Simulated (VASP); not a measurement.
**CoO: geometry relaxation (part 1 of 3)**

- system: CoO (4 atoms in the cell)
- method: Kohn-Sham DFT of a periodic cell, PBE, DFT+U, VASP PAW PBE potentials, recommended, spin-polarised (VASP 6.6.1)

The structure derives from an entry of the Crystallography Open Database.

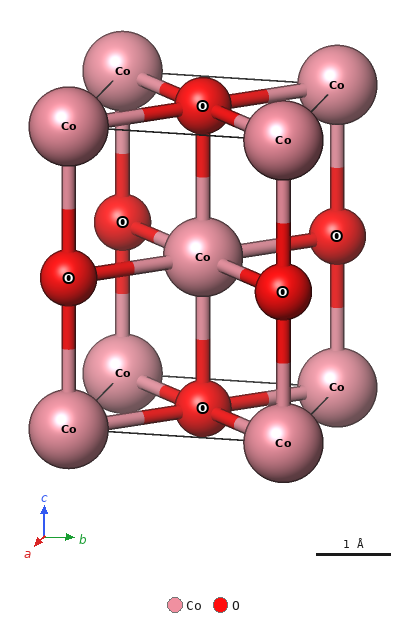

Fig. 1: The input geometry (ball-and-stick view of the cell of the calculation, seen slightly off an axis).

**INCAR**
```
SYSTEM = CoO
  PREC = Accurate
  ENCUT = 600
  EDIFF = 1E-6
  ISMEAR = 0
  SIGMA = 0.03
  LREAL = .FALSE.
  LASPH = .TRUE.
  NELM = 150
  ALGO = Normal
  ISIF = 3
  LWAVE = .FALSE.
  LCHARG = .FALSE.
  ISPIN = 2
  MAGMOM = 3 -3 0 0
  LORBIT = 11
  LMAXMIX = 4
  LDAU = .TRUE.
  LDAUTYPE = 2
  LDAUL = 2 -1
  LDAUU = 3.3 0
  LDAUJ = 0 0
  LDAUPRINT = 1
  GGA = PE
  IBRION = 2
  NSW = 90
  EDIFFG = -0.01
  AMIX = 0.2
  BMIX = 1E-4
  AMIX_MAG = 0.8
  BMIX_MAG = 1E-4
```

**KPOINTS**
```
regular mesh
0
G
  10 10 6
  0 0 0
```

**POSCAR**
```
CoO
1.0
    0.0000000000      2.1315000000     -2.1315000000
    0.0000000000      2.1315000000      2.1315000000
    4.2630000000      0.0000000000      0.0000000000
Co O
2 2
Direct
    0.0000000000      0.0000000000      0.0000000000
    0.5000000000      0.5000000000      0.5000000000
    0.0000000000      0.0000000000      0.5000000000
    0.5000000000      0.5000000000      0.0000000000
```

Machine: 1 thread of Intel Xeon @ 2.50GHz (Skylake/Cascade Lake), 64 GiB of memory available, shared host.

Launched with:
```bash
cat potpaw_PBE.64/Co/POTCAR potpaw_PBE.64/O/POTCAR > POTCAR
mpirun -np 1 vasp_std > vasp.out
```

**OSZICAR**
```
N       E                     dE             d eps       ncg     rms          rms(c)
DAV:   1     0.274646250310E+03    0.27465E+03   -0.16160E+04  6392   0.217E+03
DAV:   2     0.122447044300E+02   -0.26240E+03   -0.24712E+03  6531   0.417E+02
DAV:   3    -0.247473640851E+02   -0.36992E+02   -0.35273E+02  7484   0.176E+02
DAV:   4    -0.263828830577E+02   -0.16355E+01   -0.16127E+01  7454   0.378E+01
DAV:   5    -0.264365867660E+02   -0.53704E-01   -0.53361E-01  8525   0.641E+00    0.217E+01
DAV:   6    -0.223779121881E+02    0.40587E+01   -0.19517E+01  9560   0.667E+01    0.186E+01
DAV:   7    -0.229905670404E+02   -0.61265E+00   -0.58075E+00  9308   0.271E+01    0.152E+01
DAV:   8    -0.235849359273E+02   -0.59437E+00   -0.79835E-01  9616   0.240E+01    0.945E+00
DAV:   9    -0.234753169427E+02    0.10962E+00   -0.72480E-01  9999   0.237E+01    0.232E+00
DAV:  10    -0.237673451893E+02   -0.29203E+00   -0.18109E-01  9037   0.972E+00    0.876E-01
DAV:  11    -0.237841962578E+02   -0.16851E-01   -0.54315E-02  9763   0.431E+00    0.327E-01
DAV:  12    -0.237863500762E+02   -0.21538E-02   -0.94329E-03  6872   0.115E+00    0.210E-01
DAV:  13    -0.237869680150E+02   -0.61794E-03   -0.48577E-04  9013   0.439E-01    0.115E-01
DAV:  14    -0.237872934275E+02   -0.32541E-03   -0.20641E-04  7797   0.151E-01    0.515E-02
DAV:  15    -0.237874192564E+02   -0.12583E-03   -0.76533E-05  8633   0.165E-01    0.120E-02
DAV:  16    -0.237874206630E+02   -0.14066E-05   -0.97760E-06  6892   0.425E-02    0.603E-03
DAV:  17    -0.237874208015E+02   -0.13853E-06   -0.90359E-07  3969   0.267E-02
   1 F= -.23787421E+02 E0= -.23787417E+02  d E =-.237874E+02  mag=    -0.0000
       N       E                     dE             d eps       ncg     rms          rms(c)
DAV:   1    -0.243402938248E+02   -0.55287E+00   -0.17443E+01  6466   0.520E+01    0.492E+00
DAV:   2    -0.240839128440E+02    0.25638E+00   -0.53065E-01  7154   0.115E+01    0.334E+00
DAV:   3    -0.238943035743E+02    0.18961E+00   -0.42178E-01  8505   0.857E+00    0.179E+00
DAV:   4    -0.238663775593E+02    0.27926E-01   -0.28769E-02  9183   0.256E+00    0.114E+00
DAV:   5    -0.238528583001E+02    0.13519E-01   -0.14767E-02  7624   0.140E+00    0.339E-01
DAV:   6    -0.238526141678E+02    0.24413E-03   -0.34356E-03  7762   0.112E+00    0.159E-01
DAV:   7    -0.238526561150E+02   -0.41947E-04   -0.30137E-04  7587   0.184E-01    0.106E-01
DAV:   8    -0.238526618917E+02   -0.57767E-05   -0.11673E-04  9557   0.131E-01    0.761E-02
DAV:   9    -0.238526717206E+02   -0.98289E-05   -0.38999E-05  7563   0.686E-02    0.164E-02
DAV:  10    -0.238526724209E+02   -0.70035E-06   -0.83183E-06  7477   0.652E-02
   2 F= -.23852672E+02 E0= -.23852672E+02  d E =-.652516E-01  mag=    -0.0000
       N       E                     dE             d eps       ncg     rms          rms(c)
DAV:   1    -0.238750824028E+02   -0.22411E-01   -0.74893E-01  6416   0.106E+01    0.102E+00
DAV:   2    -0.238637055016E+02    0.11377E-01   -0.22837E-02  7138   0.227E+00    0.677E-01
DAV:   3    -0.238555197629E+02    0.81857E-02   -0.20176E-02  8317   0.190E+00    0.353E-01
DAV:   4    -0.238544431711E+02    0.10766E-02   -0.10580E-03  9066   0.476E-01    0.221E-01
DAV:   5    -0.238538923699E+02    0.55080E-03   -0.53477E-04  7779   0.272E-01    0.727E-02
DAV:   6    -0.238538749508E+02    0.17419E-04   -0.14483E-04  7806   0.227E-01    0.308E-02
DAV:   7    -0.238538766859E+02   -0.17352E-05   -0.10945E-05  7388   0.376E-02    0.214E-02
DAV:   8    -0.238538773792E+02   -0.69323E-06   -0.70926E-06  8496   0.320E-02
   3 F= -.23853877E+02 E0= -.23853877E+02  d E =-.664566E-01  mag=     0.0000
       N       E                     dE             d eps       ncg     rms          rms(c)
DAV:   1    -0.239996388664E+02   -0.14576E+00   -0.57162E+00  6390   0.266E+01    0.270E+00
DAV:   2    -0.239396269304E+02    0.60012E-01   -0.14832E-01  7178   0.496E+00    0.195E+00
DAV:   3    -0.238784163730E+02    0.61211E-01   -0.10851E-01  8246   0.507E+00    0.998E-01
DAV:   4    -0.238701272532E+02    0.82891E-02   -0.10441E-02  8961   0.120E+00    0.482E-01
DAV:   5    -0.238682930970E+02    0.18342E-02   -0.31098E-03  7083   0.841E-01    0.225E-01
DAV:   6    -0.238680572036E+02    0.23589E-03   -0.73581E-04  8558   0.437E-01    0.847E-02
DAV:   7    -0.238680579557E+02   -0.75219E-06   -0.56112E-05  7346   0.829E-02    0.620E-02
DAV:   8    -0.238680610346E+02   -0.30789E-05   -0.32754E-05  8821   0.672E-02    0.238E-02
DAV:   9    -0.238680592803E+02    0.17544E-05   -0.13324E-05  7544   0.338E-02    0.752E-03
DAV:  10    -0.238680596287E+02   -0.34845E-06   -0.81542E-07  3372   0.151E-02
   4 F= -.23868060E+02 E0= -.23868060E+02  d E =-.141822E-01  mag=     0.0000
       N       E                     dE             d eps       ncg     rms          rms(c)
DAV:   1    -0.238720122170E+02   -0.39529E-02   -0.14603E-01  6402   0.433E+00    0.431E-01
DAV:   2    -0.238704799976E+02    0.15322E-02   -0.37132E-03  7125   0.834E-01    0.317E-01
DAV:   3    -0.238688967637E+02    0.15832E-02   -0.29809E-03  8303   0.816E-01    0.159E-01
DAV:   4    -0.238686949013E+02    0.20186E-03   -0.24430E-04  9019   0.181E-01    0.779E-02
DAV:   5    -0.238686457921E+02    0.49109E-04   -0.79724E-05  7263   0.133E-01    0.313E-02
DAV:   6    -0.238686425348E+02    0.32574E-05   -0.13723E-05  8732   0.589E-02    0.133E-02
DAV:   7    -0.238686424956E+02    0.39194E-07   -0.72549E-07  3395   0.109E-02
   5 F= -.23868642E+02 E0= -.23868642E+02  d E =-.147651E-01  mag=     0.0000
```

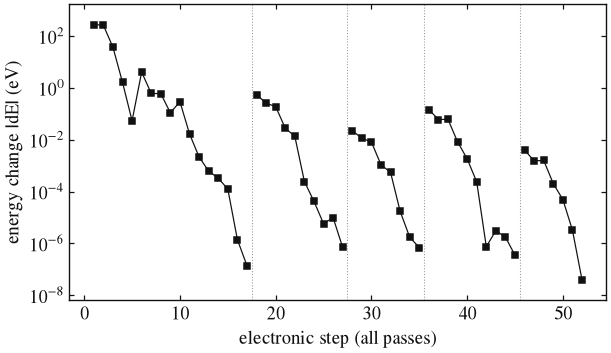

Fig. 2: Convergence of the self-consistent field: energy change |dE| against the electronic step. Each stretch between dotted lines is the SCF of one geometry step of a relaxation. The 5 ionic steps take 7 to 17 electronic steps each. The density is held fixed in the first few steps, and dE rises again when its update begins.

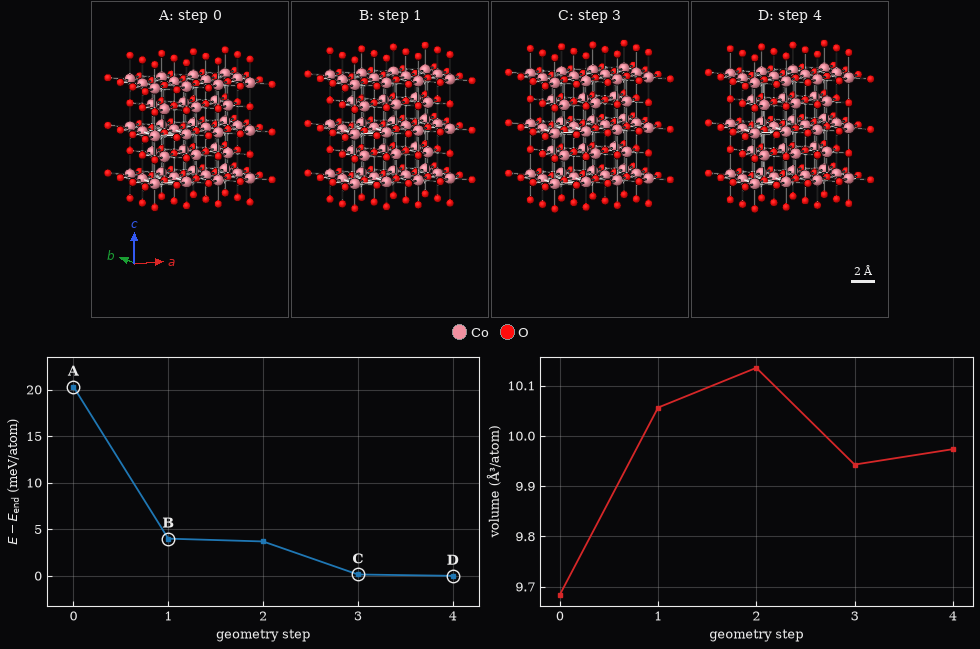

Fig. 3: Frames of the relaxation (ball-and-stick view of the cell of the calculation, repeated 3 × 2 × 2, with bonded neighbours outside it, seen slightly off an axis) above the curves, on which the letters mark them (steps are counted from 0).

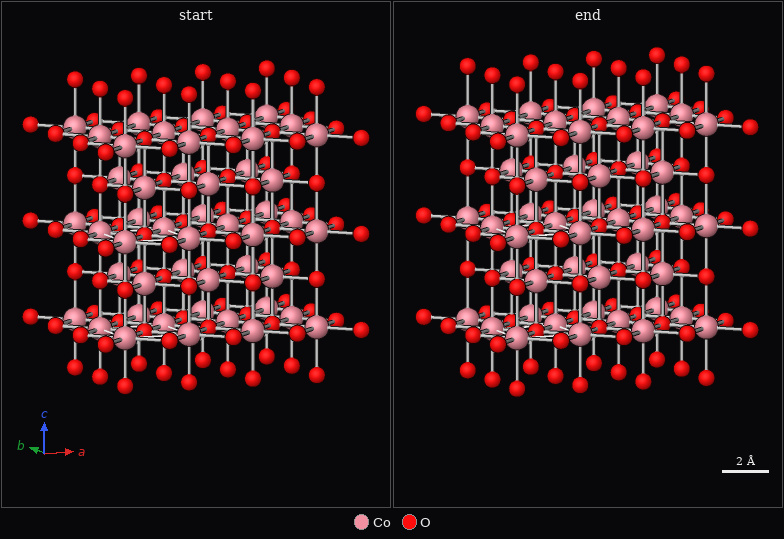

Fig. 4: Before (left) and after (right) the relaxation, at one scale (ball-and-stick view of the cell of the calculation, repeated 3 × 2 × 2, with bonded neighbours outside it, seen slightly off an axis). The energy falls by 20.3 meV per atom in 4 geometry steps. All forces vanish by symmetry, so only the cell relaxes. The atoms keep their places relative to the cell (all moves are under 0.005 Å). The drawn cell changes as follows: a = b 3.014 → 2.976 Å (−1.3 %), c 4.263 → 4.503 Å (+5.6 %); the volume changes by +3.0 %. Distances before and after: Co1–O3 2.131 → 2.252 Å, Co1–O4 2.131 → 2.105 Å. The space group (tolerance 0.01 Å) goes from Fm-3m (No. 225) to I4/mmm (No. 139). (Atoms are counted from 1 in the order of the input.)

**Parts of OUTCAR**
```
SYSTEM = CoO
   PREC = Accurate
   ENCUT = 600
   EDIFF = 1E-6
   ISMEAR = 0
   LREAL = .FALSE.
   LASPH = .TRUE.
   NELM = 150
   ISIF = 3
   ISPIN = 2
   LORBIT = 11
   GGA = PE
   IBRION = 2
   NSW = 90
   EDIFFG = -0.01
   AMIX = 0.2
   AMIX_MAG = 0.8

 ion  position               nearest neighbor table
   1  0.000  0.000  0.000-   3 2.13   4 2.13   3 2.13   4 2.13   4 2.13   4 2.13   2 3.01   2 3.01
                             2 3.01   2 3.01   2 3.01   2 3.01   2 3.01   2 3.01
   2  0.500  0.500  0.500-   3 2.13   4 2.13   4 2.13   3 2.13   3 2.13   3 2.13   1 3.01   1 3.01
                             1 3.01   1 3.01   1 3.01   1 3.01   1 3.01   1 3.01
   3  0.000  0.000  0.500-   1 2.13   2 2.13   1 2.13   2 2.13   2 2.13   2 2.13
   4  0.500  0.500  0.000-   1 2.13   2 2.13   2 2.13   1 2.13   1 2.13   1 2.13

  LATTYP: Found a simple tetragonal cell.
 ALAT       =     3.0143962082
 C/A-ratio  =     1.4142135624

  Lattice vectors:

 A1 = (   0.0000000000,   2.1315000000,  -2.1315000000)
 A2 = (   0.0000000000,   2.1315000000,   2.1315000000)
 A3 = (   4.2630000000,   0.0000000000,   0.0000000000)

Analysis of symmetry for initial positions (statically):
=====================================================================
 Subroutine PRICEL returns following result:

  LATTYP: Found a face centered cubic cell.
 ALAT       =     4.2630000000

  Lattice vectors:

 A1 = (  -2.1315000000,  -2.1315000000,   0.0000000000)
 A2 = (  -2.1315000000,   0.0000000000,  -2.1315000000)
 A3 = (  -0.0000000000,  -2.1315000000,  -2.1315000000)

   2 primitive cells build up your supercell.

 Routine SETGRP: Setting up the symmetry group for a
 simple tetragonal supercell.

 Subroutine GETGRP returns: Found 16 space group operations
 (whereof 16 operations were pure point group operations)
 out of a pool of 16 trial point group operations.

The static configuration has the point symmetry D_4h.

Analysis of symmetry for dynamics (positions and initial velocities):
=====================================================================
 Subroutine PRICEL returns following result:

  LATTYP: Found a face centered cubic cell.
 ALAT       =     4.2630000000

  Lattice vectors:

 A1 = (  -2.1315000000,  -2.1315000000,   0.0000000000)
 A2 = (  -2.1315000000,   0.0000000000,  -2.1315000000)
 A3 = (  -0.0000000000,  -2.1315000000,  -2.1315000000)

   2 primitive cells build up your supercell.

 Routine SETGRP: Setting up the symmetry group for a
 simple tetragonal supercell.

 Subroutine GETGRP returns: Found 16 space group operations
 (whereof 16 operations were pure point group operations)
 out of a pool of 16 trial point group operations.

The dynamic configuration has the point symmetry D_4h.

Analysis of structural, dynamic, and magnetic symmetry:
=====================================================================
 Subroutine PRICEL returns following result:

  LATTYP: Found a face centered cubic cell.
 ALAT       =     4.2630000000

  Lattice vectors:

 A1 = (  -2.1315000000,  -2.1315000000,   0.0000000000)
 A2 = (  -2.1315000000,   0.0000000000,  -2.1315000000)
 A3 = (  -0.0000000000,  -2.1315000000,  -2.1315000000)

   2 primitive cells build up your supercell.

 Routine SETGRP: Setting up the symmetry group for a
 simple tetragonal supercell.

 Subroutine GETGRP returns: Found 16 space group operations
 (whereof 16 operations were pure point group operations)
 out of a pool of 16 trial point group operations.

The overall configuration has the point symmetry D_4h.

 Subroutine INISYM returns: Found 16 space group operations
 (whereof 16 operations are pure point group operations),
 and found     2 'primitive' translations

----------------------------------------------------------------------------------------

                                     Primitive cell

  volume of cell :      19.3681

  direct lattice vectors                    reciprocal lattice vectors
    -2.131500000 -2.131500000  0.000000000    -0.234576589 -0.234576589  0.234576589
    -2.131500000  0.000000000 -2.131500000    -0.234576589  0.234576589 -0.234576589
    -0.000000000 -2.131500000 -2.131500000     0.234576589 -0.234576589 -0.234576589

  length of vectors
     3.014396208  3.014396208  3.014396208     0.406298571  0.406298571  0.406298571

  position of ions in fractional coordinates (direct lattice)
     0.000000000  0.000000000  0.000000000
     0.500000000  0.500000000  0.500000000

  ion indices of the primitive-cell ions
   primitive index   ion index
                 1           1
                 2           3

----------------------------------------------------------------------------------------

 KPOINTS: regular mesh

Automatic generation of k-mesh.
 Grid dimensions read from file:
 generate k-points for:   10   10    6

 Generating k-lattice:

  Cartesian coordinates                     Fractional coordinates (reciprocal lattice)
     0.000000000  0.023457659 -0.023457659     0.100000000  0.000000000  0.000000000
     0.000000000  0.023457659  0.023457659     0.000000000  0.100000000  0.000000000
     0.039096098  0.000000000  0.000000000     0.000000000  0.000000000  0.166666667

  Length of vectors
     0.033174139  0.033174139  0.039096098

  Shift w.r.t. Gamma in fractional coordinates (k-lattice)
     0.000000000  0.000000000  0.000000000

 Subroutine IBZKPT returns following result:
 ===========================================

 Found     84 irreducible k-points:
```

Run time: the PBE+U cell relaxation behind this (4 atoms in its input) took 7.3 min (wall time) on one MPI rank of Intel Xeon Platinum 8259CL (Skylake/Cascade Lake). The machine was shared with other jobs.
